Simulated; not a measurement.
# Atoms in CaF₂

CaF₂ in the cubic space group Fm3̄m, a = 5.511 Å. Cell and atoms were relaxed with PBE.

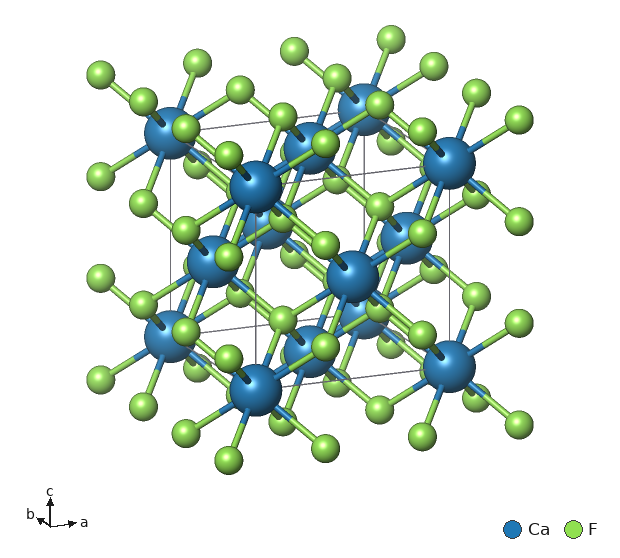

The frame is the conventional cell. Atoms beyond the cell are drawn where they complete the neighbours of those inside.

## Questions

1. By how many F atoms is Ca surrounded, and in which shape?
2. And seen from F: to which atoms is it bound?
3. Which formula do these two numbers give?

## Answers

1. Eight F, at the corners of a regular cube, 2.39 Å away.
2. To four Ca.
3. Each Ca has 8 bonds to F and each F has 4 to Ca, so there are 8/4 = 2 F for each Ca: CaF₂.

Run time: 3 s on 2 threads of Arm Neoverse V1, shared host (cell relaxation, PBE, CaF2, 3 atoms, k-mesh 9×9×9, cutoff 520 eV).
